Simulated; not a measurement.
TmH2

Input

```
crystal:
  lattice:
    - [0.0, 2.5106038917, 2.5106038917]
    - [2.5106038917, 0.0, 2.5106038917]
    - [2.5106038917, 2.5106038917, 0.0]
  atoms:
    - { symbol: Tm, position: [0.0, 0.0, 0.0], spin: 2.0 }
    - { symbol: H, position: [0.75, 0.75, 0.75] }
    - { symbol: H, position: [0.25, 0.25, 0.25] }
hamiltonian:
  xc: pbe
  pseudopotentials: { kind: paw }
magnetization:
  spin_polarized: true
kpoints:
  mp_grid: { grid: [9, 9, 9] }
scf:
  occupations: { method: fermi_dirac, width: 0.05 }
output:
  forces: true
  stress: true
  eigenvalues: true
  write_density: true
  write_potential: true
  elf: true
  volumetric_format: npy
```

Launched as:

```sh
dft run input.yaml --threads 2 --pin off --max-ram 5120MiB --backend cpu --events-out ev --progress --plain --runs-dir out
```

Below, planes, directions and counts refer to the conventional cell (a = 5.02 Å, b = 5.02 Å, c = 5.02 Å, α = 90.00°, β = 90.00°, γ = 90.00°).

Space group Fm-3m; computed pressure about 9 GPa in this cell; the SCF solution may not be the lowest one; no Hubbard U on the f states and no spin–orbit coupling; the program warned that an open shell was started evenly filled; spin-polarised.

All numbers below come from Kohn-Sham DFT of a periodic cell, PBE, built-in PAW.

In a PAW calculation such maps are meaningful between the atoms, not at the nuclei.

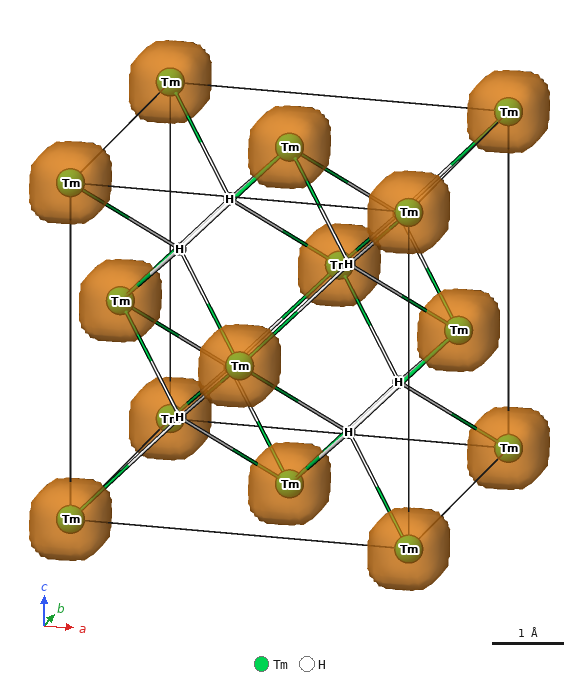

Figure 1. Isosurface of the magnetisation density (up minus down) at +0.3 e/Å³ (orange), seen at an oblique angle. Sticks mark near contacts.

### Where is the spin, and how is it ordered?

The spin density sits on Tm: +1.4 μB (×4) in one cell of 12 atoms: parallel moments, as they must be, since the calculation's own cell holds one magnetic site. The cell of the calculation (3 atoms) carries 1.4 μB of net spin moment.

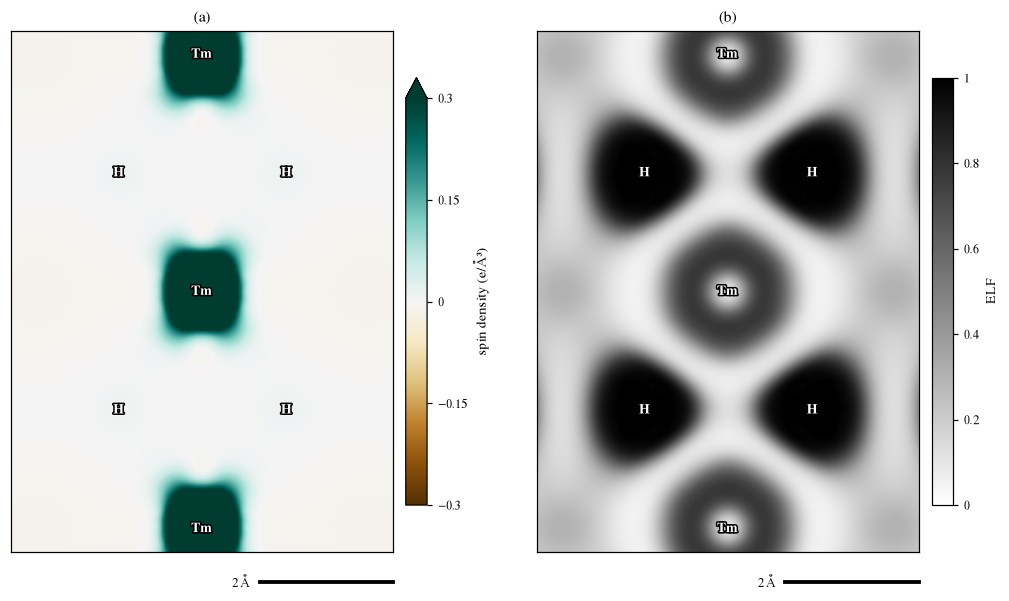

Figure 2. (a) spin density; (b) ELF on the (011) plane of the conventional cell.

### Read the bonding off the picture.

Atoms in the plane: Tm and H. Tm–H (2.17 Å): the ELF climbs to about 1 towards the hydrogen. The features right at Tm lie inside the PAW spheres, where the map follows smoothed inner orbitals and isn't to be read closely.

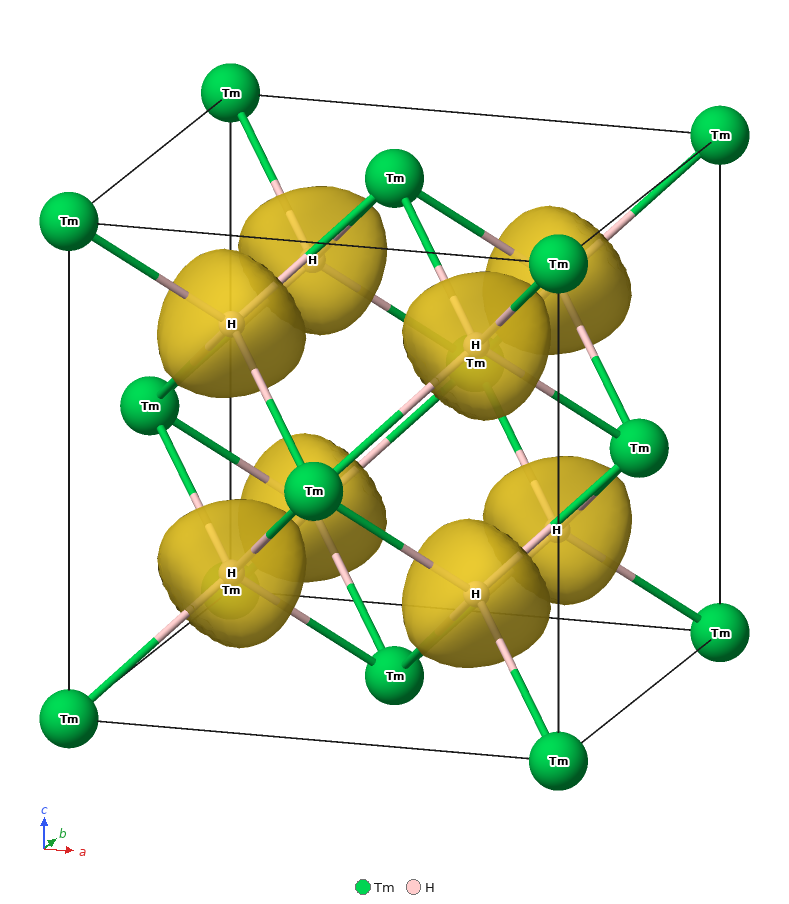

Figure 3. Isosurface of the ELF at 0.8 (yellow), seen slightly off an axis. Core shells and regions of very low density are left out. Sticks mark near contacts.

### Where are the electrons localised?

The surface consists of eight regions around hydrogen nuclei, counted in one cell of 12 atoms. Regions shared between cells count once.

The PBE single point behind this (3 atoms in its input) took 7 s of wall time on 2 threads of Arm Neoverse V1, with a peak memory of 0.32 GiB. The host was shared, so the time is rough. The program was a development build.
